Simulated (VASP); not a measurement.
# TiPb3: a set of VASP runs, part 3 of 4

How do the results for TiPb3 move with the method? The cell is invented: it takes the structure of COD entry 1537623, Pb (space group 194 there), with some of its atoms replaced by other elements, volume scaled by an estimate. It may not be a known or stable phase. Left out of this account: 1 further run (bands with r2SCAN + SOC: it ended without a result to show).

VASP 6.6.1, plane waves and PAW; the level of theory is named at each step.

So far, pressure (GPa): step 2 (relaxation of the start cell) -0.0204; step 3 (second relaxation) 0.0550.

### 6. Relaxing cell and atoms (r2SCAN, through ASE)

This step: r2SCAN, spin-polarised from a ferromagnetic start; plane waves and PAW (Pb_d, Ti_pv); invented cell (VASP 6.6.1).

Properties are meant for the cell that this level of theory prefers, so cell and atoms are relaxed first (ISIF = 3) until forces and stress are small; EDIFFG sets the threshold.

Contents of run.py:

```python
import numpy as np
from ase.calculators.vasp import Vasp
from ase.io import read

atoms = read('TiPb3.cif')

calc = Vasp(
    xc='r2scan',
    pp='PBE',
    prec='Accurate',
    encut=400,
    ediff=1e-06,
    nelm=100,
    ismear=0,
    sigma=0.05,
    lreal=False,
    algo='Normal',
    lasph=True,
    ispin=2,
    lmaxmix=4,
    lorbit=11,
    lwave=False,
    lcharg=False,
    kpar=2,
    ibrion=2,
    nsw=60,
    isif=3,
    ediffg=-0.01,
    pp_version='64',
    setups={'Pb': '_d', 'Ti': '_pv'},
    kpts=(7, 7, 2),
    gamma=True,
    txt='vasp.out',
    magmom=[0.0, 0.0, 0.0, -0.28],
)
atoms.calc = calc

print("energy (eV):", round(atoms.get_potential_energy(), 6))
print("Fermi level (eV):", round(calc.get_fermi_level(), 4))
print("forces (eV/A):")
print(np.round(atoms.get_forces(), 4))
print("stress (GPa, Voigt, tension positive):", np.round(atoms.get_stress() * 160.21766, 3))
print("magnetic moment (muB):", round(atoms.get_magnetic_moment(), 3))
print("cell (A, degrees):", np.round(atoms.cell.cellpar(), 4))
print("volume (A^3):", round(atoms.get_volume(), 4))
print("positions:")
print(np.round(atoms.get_scaled_positions(), 5))
```

Contents of TiPb3.cif:

```cif
data_TiPb3
_cell_length_a 3.39679843
_cell_length_b 3.39679903
_cell_length_c 10.76158517
_cell_angle_alpha 90.00000000
_cell_angle_beta 90.00000000
_cell_angle_gamma 120.00000417
_space_group_name_H-M_alt 'P1'
_space_group_name_Hall 'P 1'
_space_group_IT_number 1
loop_
_space_group_symop_operation_xyz
'x,y,z'
loop_
_atom_site_label
_atom_site_type_symbol
_atom_site_symmetry_multiplicity
_atom_site_Wyckoff_symbol
_atom_site_fract_x
_atom_site_fract_y
_atom_site_fract_z
_atom_site_occupancy
Pb1 Pb 1 a 0.0000000000 0.0000000000 0.0000000000 1
Pb2 Pb 1 a 0.3333333300 0.6666666700 0.7195089383 1
Pb3 Pb 1 a 0.3333333300 0.6666666700 0.2804910617 1
Ti1 Ti 1 a 0.0000000000 0.0000000000 0.5000000000 1
```

PAW data sets: Pb_d and Ti_pv (PBE family, release 64).

Command:

```console
export ASE_VASP_COMMAND="mpirun -np 2 vasp_std"
python run.py
```

Log:

```text
energy (eV): -181.197814
Fermi level (eV): 7.2319
forces (eV/A):
[[-0.      0.      0.    ]
 [ 0.     -0.      0.0618]
 [ 0.     -0.     -0.0618]
 [-0.      0.      0.    ]]
stress (GPa, Voigt, tension positive): [-0.848 -0.848 -1.41   0.     0.     0.   ]
magnetic moment (muB): -0.934
cell (A, degrees): [  3.363    3.363   10.8417  90.      90.     120.    ]
volume (A^3): 106.1915
positions:
[[0.      0.      1.     ]
 [0.33333 0.66667 0.71504]
 [0.33333 0.66667 0.28496]
 [0.      0.      0.5    ]]
```

Run time: 10 min. Hardware: 2 MPI ranks of Intel Xeon 6975P-C (Granite Rapids), shared host; peak memory 0.53 GiB.

ASE turned this into the INCAR:

```
ENCUT = 400.000000
SIGMA = 0.050000
EDIFF = 1.00e-06
EDIFFG = -1.00e-02
ALGO = Normal
METAGGA = R2SCAN
PREC = Accurate
IBRION = 2
ISIF = 3
ISMEAR = 0
ISPIN = 2
KPAR = 2
LMAXMIX = 4
LORBIT = 11
NELM = 100
NSW = 60
MAGMOM = 3*0.0000 1*-0.2800
LASPH = .TRUE.
LCHARG = .FALSE.
LWAVE = .FALSE.
LREAL = .FALSE.
```

ASE turned this into the KPOINTS:

```
KPOINTS created by Atomic Simulation Environment
0
Gamma
7 7 2
0 0 0
```

VASP's own log, vasp.out:

```text
[banner, memory and clock lines left out]
running    2 mpi-ranks, on    1 nodes
[...]
[... a notice as in an earlier step ...]

 LDA part: xc-table for (None), standard interpolation
 POSCAR, INCAR and KPOINTS ok, starting setup
[...]
entering main loop
       N       E                     dE             d eps       ncg     rms          rms(c)
DAV:   1     0.416045870366E+03    0.41605E+03   -0.22930E+04  1984   0.171E+03
DAV:   2    -0.143093570571E+03   -0.55914E+03   -0.55400E+03  1984   0.513E+02
DAV:   3    -0.193276548661E+03   -0.50183E+02   -0.49514E+02  2370   0.197E+02
DAV:   4    -0.195260644716E+03   -0.19841E+01   -0.19753E+01  2383   0.469E+01
[...]
DAV:  20    -0.181183123933E+03   -0.30841E-05   -0.73714E-06  1872   0.110E-02    0.264E-03
DAV:  21    -0.181183125224E+03   -0.12906E-05   -0.13015E-06  1388   0.639E-03    0.180E-03
DAV:  22    -0.181183125480E+03   -0.25659E-06   -0.40489E-07  1111   0.399E-03
   1 F= -.18118313E+03 E0= -.18118079E+03  d E =-.181183E+03  mag=    -0.5415
[... from here on, the cycles between the ionic steps are left out ...]
   2 F= -.18118914E+03 E0= -.18118702E+03  d E =-.601434E-02  mag=    -0.5380
   3 F= -.18119038E+03 E0= -.18118824E+03  d E =-.725491E-02  mag=    -0.5380
   4 F= -.18119038E+03 E0= -.18118824E+03  d E =-.725239E-02  mag=    -0.5379
   5 F= -.18119062E+03 E0= -.18118838E+03  d E =-.239947E-03  mag=    -0.5426
   6 F= -.18119116E+03 E0= -.18118854E+03  d E =-.784527E-03  mag=    -0.5864
   7 F= -.18119217E+03 E0= -.18118945E+03  d E =-.179316E-02  mag=    -0.6645
   8 F= -.18119099E+03 E0= -.18118871E+03  d E =-.616158E-03  mag=    -0.7128
[...]
hard stop encountered!  aborting job ...
[...]
soft stop encountered!  aborting job ...
   9 F= -.18120127E+03 E0= -.18119781E+03  d E =-.691212E-02  mag=    -0.9680
 deleting file STOPCAR
```

The run was stopped at its time limit, by a STOPCAR file.

By then 8 ionic steps had been finished.

More ranks or a longer limit would be the way on, or going on from the last geometry.

### 7. Self-consistent run (PBE + SOC, through ASE)

This step: PBE, spin-orbit coupling, spin-polarised from a ferromagnetic start; plane waves and PAW (Pb_d, Ti_sv); invented cell (VASP 6.6.1).

A single point gives energy, forces and stress at these settings. Spin-orbit coupling needs spinors and the noncollinear program, where each band holds one electron.

Contents of run.py:

```python
import numpy as np
from ase.calculators.vasp import Vasp
from ase.io import read
from ase.dft.bandgap import bandgap

atoms = read('TiPb3.cif')

calc = Vasp(
    xc='pbe',
    pp='PBE',
    prec='Accurate',
    encut=400,
    ediff=1e-06,
    nelm=100,
    ismear=1,
    sigma=0.1,
    lreal=False,
    algo='Normal',
    lnoncollinear=True,
    nbands=66,
    gga_compat=False,
    lasph=True,
    lsorbit=True,
    lorbmom=True,
    isym=-1,
    lmaxmix=4,
    lorbit=11,
    lwave=False,
    lcharg=False,
    kpar=2,
    isif=2,
    pp_version='64',
    setups={'Pb': '_d', 'Ti': '_sv'},
    kpts=(5, 5, 2),
    gamma=True,
    txt='vasp.out',
    custom={'MAGMOM': '0 0 0 0 0 0 0 0 0 0 0 1'},
)
atoms.calc = calc

print("energy (eV):", round(atoms.get_potential_energy(), 6))
print("Fermi level (eV):", round(calc.get_fermi_level(), 4))
print("forces (eV/A):")
print(np.round(atoms.get_forces(), 4))
print("stress (GPa, Voigt, tension positive):", np.round(atoms.get_stress() * 160.21766, 3))
gap, p1, p2 = bandgap(calc, direct=False)
print("gap on the mesh (eV):", round(gap, 4))
```

TiPb3.cif is that of step 6.

The projector-augmented-wave data sets are Pb_d and Ti_sv (PBE family, release 64).

Command:

```console
export ASE_VASP_COMMAND="mpirun -np 2 vasp_ncl"
python run.py
```

Log:

```text
energy (eV): -19.437575
Fermi level (eV): 7.4322
forces (eV/A):
[[ 0.      0.     -0.    ]
 [ 0.     -0.     -0.0308]
 [ 0.      0.      0.0308]
 [-0.     -0.      0.    ]]
stress (GPa, Voigt, tension positive): [-0.981 -0.981  0.978 -0.     0.     0.   ]
gap on the mesh (eV): 0.0
```

Wall time 2.9 min (2 MPI ranks); peak memory 1.1 GiB; 5.7 min of CPU time.

The INCAR that ASE wrote:

```
ENCUT = 400.000000
SIGMA = 0.100000
EDIFF = 1.00e-06
ALGO = Normal
GGA = PE
PREC = Accurate
ISIF = 2
ISMEAR = 1
ISYM = -1
KPAR = 2
LMAXMIX = 4
LORBIT = 11
NBANDS = 66
NELM = 100
LASPH = .TRUE.
LCHARG = .FALSE.
LWAVE = .FALSE.
LSORBIT = .TRUE.
LNONCOLLINEAR = .TRUE.
GGA_COMPAT = .FALSE.
LORBMOM = .TRUE.
LREAL = .FALSE.
MAGMOM = 0 0 0 0 0 0 0 0 0 0 0 1  # <Custom ASE key>
```

ASE turned this into the KPOINTS:

```
KPOINTS created by Atomic Simulation Environment
0
Gamma
5 5 2
0 0 0
```

VASP's own log, vasp.out:

```text
[... set-up lines as in an earlier step ...]
 entering main loop
       N       E                     dE             d eps       ncg     rms          rms(c)
DAV:   1     0.694992435116E+03    0.69499E+03   -0.22460E+04  6600   0.172E+03
DAV:   2     0.699373240907E+02   -0.62506E+03   -0.61314E+03  6600   0.538E+02
DAV:   3    -0.128031411887E+02   -0.82740E+02   -0.79831E+02  8420   0.236E+02
DAV:   4    -0.203495153213E+02   -0.75464E+01   -0.73473E+01  9400   0.647E+01
DAV:   5    -0.209971859180E+02   -0.64767E+00   -0.64537E+00 10544   0.134E+01    0.920E+00
DAV:   6    -0.217772288201E+02   -0.78004E+00   -0.23117E+01  9582   0.207E+01    0.125E+01
DAV:   7    -0.195015533774E+02    0.22757E+01   -0.12215E+01  9734   0.209E+01    0.289E+00
DAV:   8    -0.194612273689E+02    0.40326E-01   -0.11817E+00  7696   0.632E+00    0.132E+00
DAV:   9    -0.194529384170E+02    0.82890E-02   -0.50454E-01  9110   0.346E+00    0.130E+00
DAV:  10    -0.194375698207E+02    0.15369E-01   -0.82577E-02  8040   0.189E+00    0.489E-01
DAV:  11    -0.194376262333E+02   -0.56413E-04   -0.18186E-02  9462   0.745E-01    0.155E-01
DAV:  12    -0.194375680941E+02    0.58139E-04   -0.50084E-03  8028   0.446E-01    0.799E-02
DAV:  13    -0.194374788256E+02    0.89268E-04   -0.10839E-03  7852   0.196E-01    0.428E-02
DAV:  14    -0.194374821837E+02   -0.33581E-05   -0.85095E-04  7090   0.137E-01    0.226E-02
DAV:  15    -0.194374752413E+02    0.69424E-05   -0.82021E-04  7366   0.124E-01    0.120E-02
DAV:  16    -0.194374532478E+02    0.21993E-04   -0.38288E-04  6996   0.840E-02    0.710E-03
DAV:  17    -0.194374533833E+02   -0.13549E-06   -0.15572E-04  6640   0.566E-02    0.558E-03
DAV:  18    -0.194374494002E+02    0.39831E-05   -0.11288E-04  6548   0.449E-02    0.424E-03
DAV:  19    -0.194374474471E+02    0.19531E-05   -0.43026E-05  6646   0.289E-02    0.276E-03
DAV:  20    -0.194374479830E+02   -0.53592E-06   -0.26737E-05  6624   0.243E-02    0.253E-03
DAV:  21    -0.194374473914E+02    0.59162E-06   -0.19007E-05  6500   0.193E-02    0.185E-03
DAV:  22    -0.194374470996E+02    0.29176E-06   -0.13772E-05  6332   0.165E-02    0.130E-03
DAV:  23    -0.194374472277E+02   -0.12807E-06   -0.81962E-06  5740   0.131E-02
   1 F= -.19437447E+02 E0= -.19437575E+02  d E =0.382961E-03  mag=     0.0000     0.0005     0.6712
```

From OUTCAR (step 7):

```text
   k-points           NKPTS =     50   k-points in BZ     NKDIM =     50   number of bands    NBANDS=     66

   NELECT =      54.0000    total number of electrons

 E-fermi :   7.4322

 k-point     1 :       0.0000    0.0000    0.0000
  band No.  band energies     occupation
    ...
     45       3.7182      1.00000
     46       3.8990      1.00000
     47       3.9003      1.00000
     48       3.9357      1.00000
     49       6.9661      1.00000
     50       7.5758     -0.03038
     51       7.6522     -0.00398
     52       7.6609     -0.00285
     53       8.1942     -0.00000
     54       8.1954     -0.00000
    ...

  Total        0.6581545      0.6581252     -0.6562463     -0.0000354      0.0000113     -0.0000011
  in kB        9.8060008      9.8055653     -9.7775699     -0.0005278      0.0001684     -0.0000161
  external PRESSURE =       3.2779987 kB  Pullay stress =       0.0000000 kB

 POSITION                                       TOTAL-FORCE (eV/Angst)
 -----------------------------------------------------------------------------------
      0.00000      0.00000      0.00000         0.000003      0.000002     -0.000000
     -0.00000      1.96114      7.74306         0.000001     -0.000001     -0.030777
     -0.00000      1.96114      3.01853         0.000003      0.000002      0.030774
      0.00000      0.00000      5.38079        -0.000007     -0.000002      0.000003
 -----------------------------------------------------------------------------------
    total drift:                               -0.000005     -0.000000      0.000006

  FREE ENERGIE OF THE ION-ELECTRON SYSTEM (eV)
  ---------------------------------------------------
  free  energy   TOTEN  =       -19.4374472277 eV

  energy  without entropy=      -19.4378301891  energy(sigma->0) =      -19.43757488

 orbital moment (x)

 # of ion     p       d       tot
 ----------------------------------------
  1        -0.000   0.000  -0.000
  2         0.000  -0.000  -0.000
  3        -0.000   0.000  -0.000
  4        -0.000  -0.000  -0.000
 ----------------------------------------
           -0.000  -0.000  -0.000

 orbital moment (y)

 # of ion     p       d       tot
 ----------------------------------------
  1        -0.000   0.000  -0.000
  2         0.000   0.000   0.000
  3        -0.000   0.000  -0.000
  4         0.000  -0.000  -0.000
 ----------------------------------------
           -0.000  -0.000  -0.000

 orbital moment (z)

 # of ion     p       d       tot
 ----------------------------------------
  1        -0.006   0.000  -0.005
  2         0.002   0.000   0.002
  3         0.002   0.000   0.002
  4        -0.000  -0.008  -0.008
 ----------------------------------------
           -0.003  -0.008  -0.010

 Spin-Orbit-Coupling matrix elements
 Ion:    1  E_soc:     -1.1584738
 Ion:    2  E_soc:     -1.1070920
 Ion:    3  E_soc:     -1.1070914
 Ion:    4  E_soc:     -0.0138922

 magnetization (x)
# of ion       s       p       d       tot
------------------------------------------
    1       -0.000  -0.000   0.000  -0.000
    2       -0.000   0.000  -0.000   0.000
    3        0.000  -0.000  -0.000   0.000
    4        0.000   0.000   0.000   0.000
--------------------------------------------------
tot          0.000   0.000   0.000   0.000

 magnetization (y)
# of ion       s       p       d       tot
------------------------------------------
    1        0.000  -0.000  -0.000  -0.000
    2        0.000  -0.000   0.000  -0.000
    3        0.000  -0.000   0.000  -0.000
    4        0.000   0.000   0.000   0.000
--------------------------------------------------
tot          0.000  -0.000   0.000   0.000

 magnetization (z)
# of ion       s       p       d       tot
------------------------------------------
    1        0.000  -0.016  -0.001  -0.016
    2       -0.002  -0.008   0.002  -0.008
    3       -0.002  -0.008   0.002  -0.008
    4        0.004   0.009   0.543   0.556
--------------------------------------------------
tot          0.002  -0.023   0.546   0.525

[... 3 parts as in an earlier step ...]

[... 10 further parts left out ...]
```

LASPH is switched on together with spin-orbit coupling, so the change from the scalar run holds both.

Numbers from this step:

| Quantity | Value |
| --- | --- |
| SCF cycles | 23 |
| bands | 66 |
| irreducible k-points | 50 |
| free energy (TOTEN) | -19.44 eV |
| energy at zero smearing | -19.44 eV |
| Fermi energy | 7.432 eV |
| pressure | 0.3278 GPa |
| moment of the cell, from the last line of the log | 2.35e-5, 5.00e-4, 0.6714 μB |

Spin moment in the PAW sphere by atom:

| atom | x (μB) | y (μB) | z (μB) | size |
| --- | --- | --- | --- | --- |
| Pb1 | 0.000 | 0.000 | -0.016 | 0.016 |
| Pb2 | 0.000 | 0.000 | -0.008 | 0.008 |
| Pb3 | 0.000 | 0.000 | -0.008 | 0.008 |
| Ti4 | 0.000 | 0.000 | 0.556 | 0.556 |

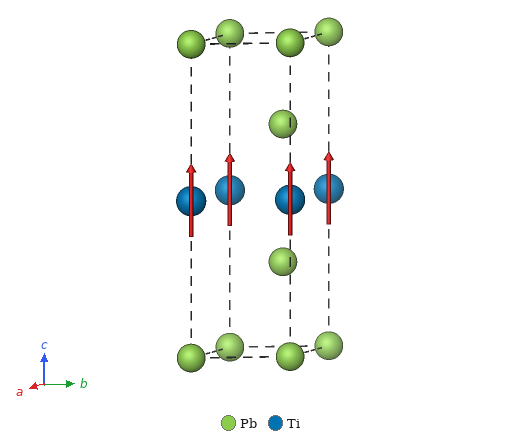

Spin moment in the PAW sphere as arrows, the longest 0.556 μB. Some periodic images of atoms are drawn too.

Orbital moment by atom:

| atom | x (μB) | y (μB) | z (μB) | size |
| --- | --- | --- | --- | --- |
| Pb1 | 0.0000 | 0.0000 | -0.0050 | 0.0050 |
| Pb2 | 0.0000 | 0.0000 | 0.0020 | 0.0020 |
| Pb3 | 0.0000 | 0.0000 | 0.0020 | 0.0020 |
| Ti4 | 0.0000 | 0.0000 | -0.0080 | 0.0080 |

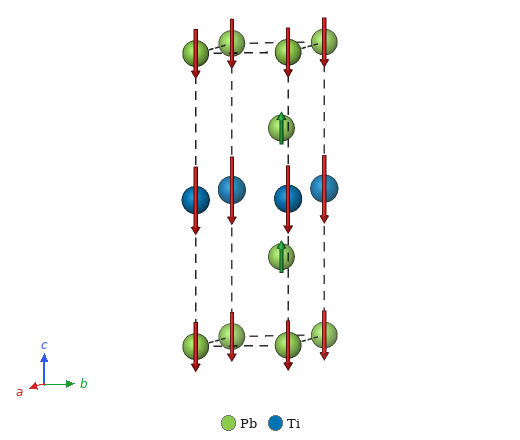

Orbital moment as arrows, the longest 0.008 μB. Each arrow also spans its atom, so small moments look longer than they are. The two directions have two colours. Some periodic images of atoms are drawn too.

On-site spin-orbit energy by atom:

| atom | on-site spin-orbit energy (eV) |
| --- | --- |
| Pb1 | -1.16 |
| Pb2 | -1.11 |
| Pb3 | -1.11 |
| Ti4 | -0.01 |

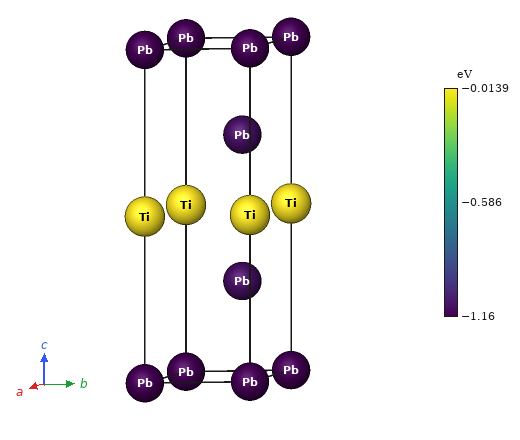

Atoms coloured by on-site spin-orbit energy. Some periodic images of atoms are drawn too.

At these settings, which differ from those of the relaxation, the cell is under a pressure of 0.3 GPa.

(Continued in part 4 of 4.)

[Lines on the potential files, build, host, timing and source positions are cut from VASP's logs without a mark.]

[Logs are printed without paths, hosts, clocks, repeated set-up lines and the standing remarks that a program may print on its own settings, such as how far it seeks lower states.]

[Hosts, paths, dates, database ids (printed as entryN), source tags and the programs' standing remarks are cut or masked in the printed files.]

[A measured line is paired with the nearest computed mode of its activity, which favours agreement.]

[In band tables of VASP the shares of atoms and orbitals are scaled to a sum of 1 inside the atoms' spheres.]
